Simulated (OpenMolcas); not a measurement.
Multiconfigurational calculation for V³⁺

System: V³⁺, among 5 point charges of −2 e at 2.09 Å, square pyramid (C4v), axial distortion 1.09, whose field is part of the energies.
Method: state-averaged CASSCF, active space 2 electrons in the shell 3d, basis ANO-RCC-VTZP, DKH2 scalar Hamiltonian, spin-orbit coupling by RASSI with atomic mean-field integrals (OpenMolcas).

**The input**
```
&GATEWAY
Coord
1

V 0.0 0.0 0.0
Basis=ANO-RCC-VTZP
Group=NoSym
NoMove
AngMom=0.0 0.0 0.0
AMFI
XField
5 Angstrom 0
2.090000 0.000000 0.000000 -2.000000
0.000000 2.090000 0.000000 -2.000000
-2.090000 0.000000 0.000000 -2.000000
0.000000 -2.090000 0.000000 -2.000000
0.000000 0.000000 2.278100 -2.000000
&SEWARD
&RASSCF
FileOrb=start.orb
Symmetry=1
Spin=3
nActEl=2 0 0
Inactive=9
Ras2=5
CIRoot=10 10 1
SDav=10
CIMx=300
Iter=120 100
PrWF=0.3
OrbListing=Nothing
MaxOrb=0
>>> COPY $Project.JobIph JOB001
&RASSCF
FileOrb=start.orb
Symmetry=1
Spin=1
nActEl=2 0 0
Inactive=9
Ras2=5
CIRoot=15 15 1
SDav=15
CIMx=300
Iter=120 100
PrWF=0.3
OrbListing=Nothing
MaxOrb=0
>>> COPY $Project.JobIph JOB002
&RASSI
NrOfJobIphs=2 10 15
1 2 3 4 5 6 7 8 9 10
1 2 3 4 5 6 7 8 9 10 11 12 13 14 15
IphNames
JOB001
JOB002
EJob
SpinOrbit
DIPRint=1.0
SOCoupling=1000.0
Subsets=2
Property=9
'ANGMOM' 1 'ANGMOM' 2 'ANGMOM' 3 'MLTPL  1' 1 'MLTPL  1' 2 'MLTPL  1' 3
'AMFI' 1 'AMFI' 2 'AMFI' 3
SOProperty=3
'ANGMOM' 1 'ANGMOM' 2 'ANGMOM' 3
```

The file start.orb holds starting orbitals from an earlier step. A driver script formed the levels outside the program, from RASSI's spin-orbit matrix and the active-space energies, averaged over the components of each term or state.

Command:
```bash
OMP_NUM_THREADS=1 MOLCAS_MEM=1689 MOLCAS_PROJECT=a pymolcas a.inp > a.log  # once for each step of the input, in one work folder
```

**Output (extracts)**
```
--- SEWARD ---
Basis set label: V.ANO-RCC...6S5P3D2F1G.

      Electronic valence basis set:
      ------------------
      Associated Effective Charge  23.000000 au
      Associated Actual Charge     23.000000 au
      Nuclear Model: Point charge

      Shell  nPrim  nBasis  Cartesian Spherical Contaminant
         s      21       6        X
         p      15       5        X
         d      10       3                 X
         f       6       2                 X
         g       4       1                 X
                  Relativistic Douglas-Kroll-Hess integrals:
                    - DKH order of Hamiltonian: 2
                    - DKH order of Properties : 0
                  Atomic mean-field integrals
--- RASSCF ---
Wave function specifications:
      -----------------------------

      Number of closed shell electrons          18
      Number of electrons in active shells       2
      Max number of holes in RAS1 space          0
      Max nr of electrons in RAS3 space          0
      Number of inactive orbitals                9
      Number of active orbitals                  5
      Number of secondary orbitals              45
      Spin quantum number                      1.0
      State symmetry                             1
Orbital specifications:
      -----------------------

      Symmetry species                           1
                                                 a
      Frozen orbitals                            0
      Inactive orbitals                          9
      Active orbitals                            5
      RAS1 orbitals                              0
      RAS2 orbitals                              5
      RAS3 orbitals                              0
      Secondary orbitals                        45
      Deleted orbitals                           0
      Number of basis functions                 59
      Number of CSFs                            10
      Number of root(s) required                10
      Iter CI   SX   CI       RASSCF       Energy    max ROT     max BLB   max BLB  Level Ln srch  Step   QN
          iter iter root      energy       change     param      element    value   shift minimum  type update
 Nr of preliminary CI iterations:   1
        1   1   14    0  -953.66235343    0.00E+00  -2.03E-01*   8  22 1 -3.38E-01*  0.57   0.00    SX    NO
        2   1   14    0  -953.83856960   -1.76E-01* -4.39E-02    6  17 1 -8.09E-02*  0.71   0.00    SX    NO
        3   1   14    0  -953.84921061   -1.06E-02* -2.03E-02   14  31 1  1.04E-02*  0.70   0.00    SX    NO
        4   1   13    0  -953.85050766   -1.30E-03*  1.29E-02    9  23 1  5.12E-03*  0.70   0.00    SX    NO
        5   1   12    0  -953.85078581   -2.78E-04*  1.40E-02   12  15 1 -2.33E-03*  0.70   2.15    LS   YES
        6   1   12    0  -953.85089662   -1.11E-04* -6.19E-03    6  17 1  3.14E-03*  0.70   1.05    QN   YES
        7   1   12    0  -953.85093363   -3.70E-05* -7.46E-03    9  23 1 -1.39E-03*  0.70   2.24    LS   YES
        8   1   11    0  -953.85094985   -1.62E-05*  2.44E-03    9  26 1 -1.14E-03*  0.70   1.03    QN   YES
        9   1   11    0  -953.85095483   -4.97E-06*  3.31E-03   12  16 1 -2.72E-04*  0.70   1.47    QN   YES
       10   1   10    0  -953.85095681   -1.98E-06*  2.67E-03    2  17 1 -1.99E-04*  0.70   1.49    QN   YES
       11   1   10    0  -953.85095750   -6.92E-07*  1.15E-03    9  26 1  1.42E-04*  0.70   1.38    QN   YES
       12   1    8    0  -953.85095765   -1.50E-07*  1.68E-04    9  20 1 -5.82E-05   0.70   1.26    QN   YES
       13   1    7    0  -953.85095767   -1.54E-08*  2.73E-05    9  20 1 -1.49E-05   0.70   1.15    QN   YES
       14   1    5    0  -953.85095767   -6.64E-10   5.68E-06    9  12 1  3.18E-06   0.70   1.12    QN   YES
      Convergence after 14 iterations
       15   1    5    0  -953.85095767   -2.19E-11   5.68E-06    9  12 1  8.21E-07   0.70   1.12    QN   YES
      Natural orbitals and occupation numbers for root  1
      sym 1:   0.055309   0.944691   0.000000   0.944691   0.055309
      Natural orbitals and occupation numbers for root  2
      sym 1:   0.106769   0.106769   0.893231   0.893231  -0.000000
      Natural orbitals and occupation numbers for root  3
      sym 1:   0.893231   0.893231   0.106769   0.106769  -0.000000
::    RASSCF root number  1 Total energy:   -953.88998099
::    RASSCF root number  2 Total energy:   -953.88696552
::    RASSCF root number  3 Total energy:   -953.88696552
::    RASSCF root number  4 Total energy:   -953.87947422
::    RASSCF root number  5 Total energy:   -953.86310664
::    RASSCF root number  6 Total energy:   -953.86310664
::    RASSCF root number  7 Total energy:   -953.86089974
::    RASSCF root number  8 Total energy:   -953.80936923
::    RASSCF root number  9 Total energy:   -953.80936923
::    RASSCF root number 10 Total energy:   -953.76033894
--- RASSCF ---
Wave function specifications:
      -----------------------------

      Number of closed shell electrons          18
      Number of electrons in active shells       2
      Max number of holes in RAS1 space          0
      Max nr of electrons in RAS3 space          0
      Number of inactive orbitals                9
      Number of active orbitals                  5
      Number of secondary orbitals              45
      Spin quantum number                      0.0
      State symmetry                             1
Orbital specifications:
      -----------------------

      Symmetry species                           1
                                                 a
      Frozen orbitals                            0
      Inactive orbitals                          9
      Active orbitals                            5
      RAS1 orbitals                              0
      RAS2 orbitals                              5
      RAS3 orbitals                              0
      Secondary orbitals                        45
      Deleted orbitals                           0
      Number of basis functions                 59
      Number of CSFs                            15
      Number of root(s) required                15
      Iter CI   SX   CI       RASSCF       Energy    max ROT     max BLB   max BLB  Level Ln srch  Step   QN
          iter iter root      energy       change     param      element    value   shift minimum  type update
 Nr of preliminary CI iterations:   1
        1   1   13    0  -953.78052706    0.00E+00  -1.26E-02   13  30 1 -6.82E-03*  0.69   0.00    SX    NO
        2   1   13    0  -953.78119496   -6.68E-04*  6.80E-03    7  23 1 -6.72E-03*  0.68   0.00    SX    NO
        3   1   12    0  -953.78133934   -1.44E-04* -5.68E-03    7  23 1 -2.24E-03*  0.68   0.00    SX    NO
        4   1   12    0  -953.78140373   -6.44E-05*  5.57E-03    7  23 1 -1.35E-03*  0.68   0.00    SX    NO
        5   1   11    0  -953.78144468   -4.09E-05*  3.12E-02    7  23 1 -8.23E-04*  0.68   2.50    QN   YES
        6   1   11    0  -953.78154908   -1.04E-04* -6.00E-03   13  30 1  4.69E-04*  0.67   1.07    QN   YES
        7   1   11    0  -953.78155632   -7.25E-06* -6.25E-03    7  23 1  4.87E-04*  0.67   2.06    LS   YES
        8   1   11    0  -953.78155897   -2.64E-06*  2.00E-03    7  23 1  6.14E-04*  0.67   1.02    QN   YES
        9   1    9    0  -953.78156117   -2.20E-06*  6.55E-04    7  23 1  1.10E-04*  0.67   1.32    QN   YES
       10   1    9    0  -953.78156147   -3.03E-07*  2.96E-04    7  23 1 -8.09E-05   0.67   1.27    QN   YES
       11   1    8    0  -953.78156152   -4.94E-08*  1.29E-04    7  23 1 -4.00E-05   0.67   1.32    QN   YES
       12   1    6    0  -953.78156153   -6.39E-09   1.26E-05    7  23 1 -6.84E-06   0.67   1.11    QN   YES
      Convergence after 12 iterations
       13   1    6    0  -953.78156153   -2.18E-10   1.26E-05    7  26 1 -1.33E-06   0.67   1.11    QN   YES
      Natural orbitals and occupation numbers for root  1
      sym 1:   0.000000   0.378453   0.621546   0.621545   0.378456
      Natural orbitals and occupation numbers for root  2
      sym 1:   0.000000   0.175897   0.824102   0.824101   0.175900
      Natural orbitals and occupation numbers for root  3
      sym 1:   0.053667   0.946333   0.053667   0.946333   0.000000
::    RASSCF root number  1 Total energy:   -953.83087425
::    RASSCF root number  2 Total energy:   -953.82624486
::    RASSCF root number  3 Total energy:   -953.82452889
::    RASSCF root number  4 Total energy:   -953.82452889
::    RASSCF root number  5 Total energy:   -953.82232882
::    RASSCF root number  6 Total energy:   -953.79826538
::    RASSCF root number  7 Total energy:   -953.79794228
::    RASSCF root number  8 Total energy:   -953.79610359
::    RASSCF root number  9 Total energy:   -953.79610356
::    RASSCF root number 10 Total energy:   -953.78402225
::    RASSCF root number 11 Total energy:   -953.76448310
::    RASSCF root number 12 Total energy:   -953.76448310
::    RASSCF root number 13 Total energy:   -953.73151886
::    RASSCF root number 14 Total energy:   -953.73069443
::    RASSCF root number 15 Total energy:   -953.63130068
--- RASSI ---
SPIN-FREE ENERGIES:
  (Shifted by EMIN (a.u.) =       -953.8899809946)

 SF State       Relative EMIN(au)   Rel lowest level(eV)    D:o, cm**(-1)      L_eff

     1             0.0000000000        0.0000000000              0.0000         2.9
     2             0.0030154796        0.0820553807            661.8213         2.9
     3             0.0030154796        0.0820553807            661.8213         2.9
     4             0.0105067781        0.2859039963           2305.9712         3.0
     5             0.0268743557        0.7312884723           5898.2393         2.9
     6             0.0268743557        0.7312884723           5898.2393         2.9
     7             0.0290812522        0.7913411864           6382.5971         3.0
    11             0.0591067400        1.6083763325          12972.4300         2.1
    12             0.0637361383        1.7343486783          13988.4655         2.4
    13             0.0654521038        1.7810424769          14365.0764         3.0
    14             0.0654521096        1.7810426343          14365.0776         3.0
    15             0.0676521787        1.8409095663          14847.9370         3.0
     8             0.0806117631        2.1935578215          17692.2370         1.3
     9             0.0806117631        2.1935578215          17692.2370         1.3
    16             0.0917156145        2.4957090115          20129.2507         3.0
    17             0.0920387174        2.5045010880          20200.1636         3.8
    18             0.0938774023        2.5545342550          20603.7083         3.2
    19             0.0938774315        2.5545350483          20603.7147         3.2
    20             0.1059587461        2.8832843653          23255.2567         3.6
    21             0.1254978901        3.4149715595          27543.6032         3.8
    22             0.1254978965        3.4149717346          27543.6046         3.8
    10             0.1296420563        3.5277400673          28453.1425         1.2
    23             0.1584621312        4.3119742563          34778.4178         3.9
    24             0.1592865674        4.3344083086          34959.3607         4.0
    25             0.2586803190        7.0390500757          56773.7677         0.6
     Dipole printing threshold changed to   1.00000000E+00

++ Dipole transition strengths (spin-free states):
   -----------------------------------------------
     for osc. strength at least  1.00000000E+00

  ( Max oscillator strength is only    6.2733960429679607E-004 )
--
Eigenvalues of complex Hamiltonian:
   -----------------------------------
  (Shifted by EMIN (a.u.) =       -953.8899809946)

 SO State       Relative EMIN(au)   Rel lowest level(eV)    D:o, cm**(-1)     J-value

     1            -0.0007313803        0.0000000000              0.0000         2.3
     2            -0.0003706396        0.0098162556             79.1734         2.6
     3            -0.0003706396        0.0098162553             79.1734         2.6
     4             0.0026158210        0.0910819892            734.6258         2.8
     5             0.0031864881        0.1066106314            859.8727         2.5
     6             0.0032531183        0.1084237316            874.4964         3.2
     7             0.0032531183        0.1084237317            874.4964         3.2
     8             0.0033026571        0.1097717509            885.3689         3.5
     9             0.0033683437        0.1115591748            899.7854         2.8
    10             0.0105303866        0.3064482892           2471.6721         2.6
    11             0.0105303866        0.3064482890           2471.6721         2.6
    12             0.0106647080        0.3101033602           2501.1523         2.9
    13             0.0252224214        0.7062389232           5696.2011         1.1
    14             0.0255577379        0.7153633492           5769.7945         1.6
    15             0.0266842146        0.7460163425           6017.0276         1.5
    16             0.0266842146        0.7460163425           6017.0276         1.5
    17             0.0282017110        0.7873095217           6350.0795         1.6
    18             0.0282023004        0.7873255616           6350.2089         1.6
    19             0.0293264220        0.8179144697           6596.9251         2.7
    20             0.0293264220        0.8179144698           6596.9251         2.7
    21             0.0293437774        0.8183867333           6600.7342         2.9
    22             0.0591519206        1.6295076321          13142.8654         1.1
    23             0.0636997434        1.7532601948          14140.9971         1.6
    24             0.0654492282        1.8008661001          14524.9647         2.9
    25             0.0654492340        1.8008662575          14524.9659         2.9
    26             0.0676631465        1.8611098861          15010.8636         3.0
    27             0.0800999873        2.1995335651          17740.4346         1.3
    28             0.0801574670        2.2010976670          17753.0499         1.3
    29             0.0805663701        2.2122244869          17842.7938         1.6
    30             0.0805663702        2.2122244914          17842.7938         1.6
    31             0.0810940316        2.2265828872          17958.6021         1.3
    32             0.0811256935        2.2274444537          17965.5511         1.3
    33             0.0917562979        2.5167179358          20298.6991         3.0
    34             0.0920669325        2.5251707343          20366.8755         3.3
    35             0.0939476555        2.5763478130          20779.6465         2.9
    36             0.0939476845        2.5763486011          20779.6528         2.9
    37             0.1059880092        2.9039825285          23422.1987         3.1
    38             0.1254952399        3.4348013180          27703.5409         2.8
    39             0.1254952463        3.4348014925          27703.5424         2.8
    40             0.1296561326        3.5480249769          28616.7513         1.7
    41             0.1296770855        3.5485951329          28621.3500         1.4
Weights of the five most important spin-orbit-free states for each spin-orbit state.

 SO State  Total energy (au)           Spin-free states, spin, and weights
 -------------------------------------------------------------------------------------------------------
    1        -0.000731       1 1.0  0.8224    2 1.0  0.0886    3 1.0  0.0886   16 0.0  0.0002    6 1.0  0.0001
    2        -0.000371       1 1.0  0.9018    3 1.0  0.0971    4 1.0  0.0006   13 0.0  0.0002    2 1.0  0.0001
    3        -0.000371       1 1.0  0.9018    2 1.0  0.0971    4 1.0  0.0006   14 0.0  0.0002    3 1.0  0.0001
    4         0.002616       3 1.0  0.4999    2 1.0  0.4999    6 1.0  0.0001    5 1.0  0.0001   24 0.0  0.0000
    5         0.003186       2 1.0  0.4867    3 1.0  0.4867    4 1.0  0.0256   12 0.0  0.0004    6 1.0  0.0003
    6         0.003253       3 1.0  0.8891    1 1.0  0.0978    4 1.0  0.0123    7 1.0  0.0006   19 0.0  0.0001
    7         0.003253       2 1.0  0.8891    1 1.0  0.0978    4 1.0  0.0123    7 1.0  0.0006   18 0.0  0.0001
    8         0.003303       2 1.0  0.4111    3 1.0  0.4111    1 1.0  0.1774   15 0.0  0.0003    6 1.0  0.0001
    9         0.003368       3 1.0  0.4993    2 1.0  0.4993    7 1.0  0.0010    6 1.0  0.0001    5 1.0  0.0001
   10         0.010530       4 1.0  0.9837    3 1.0  0.0125    7 1.0  0.0024    2 1.0  0.0006    5 1.0  0.0005
   11         0.010530       4 1.0  0.9837    2 1.0  0.0125    7 1.0  0.0024    3 1.0  0.0006    6 1.0  0.0005
   12         0.010665       4 1.0  0.9727    2 1.0  0.0129    3 1.0  0.0129    5 1.0  0.0006    6 1.0  0.0006
```

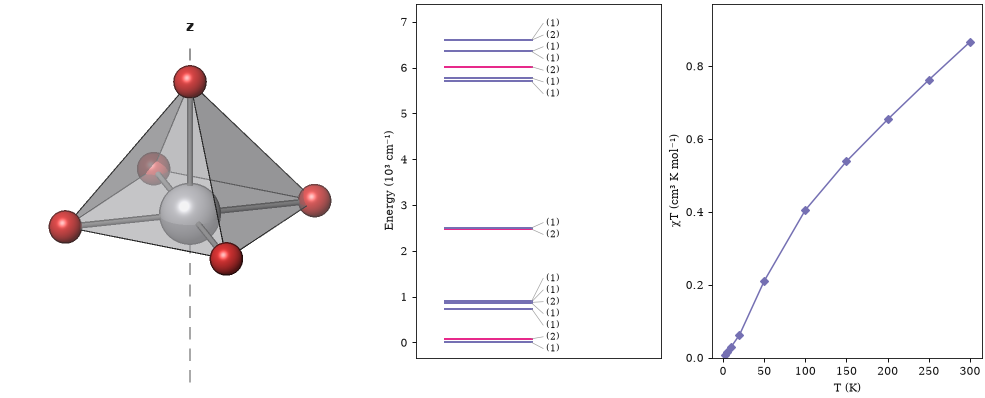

V³⁺ (3d²) among 5 point charges of −2 e at 2.09 Å, arranged as: square pyramid (C4v), axial distortion 1.09, with its levels and susceptibility. Labels give the representation in O, Td, D4 or D3 as the site allows (double group for half-integer spin) where it could be assigned and, in brackets, the degeneracy; spin-free states, where drawn, share the zero of the spin-orbit levels. Powder susceptibility by Van Vleck's formula. The ground level is non-degenerate, 100 % from states of spin multiplicity 3. The next level lies at 79 cm⁻¹. χT is 0.00595 cm³ K mol⁻¹ at 2 K and 0.866 at 300 K, an effective moment of 2.63 μB.

**Key numbers**

| quantity | value |
| --- | --- |
| outcome | converged |
| energy of the lowest spin-free term | −953.88998 hartree |
| energy of the lowest spin-orbit level | −953.89071 hartree |
| largest spread among components of a term | 0.0 cm⁻¹ |
| hardware | 1 CPU thread, shared host |
| wall time | 6.1 s |

**Remarks**

Without dynamic correlation the splittings between terms come out too large, often by 20 to 50 %. To bear in mind: point charges lack covalency, field too small at true ligand charges.
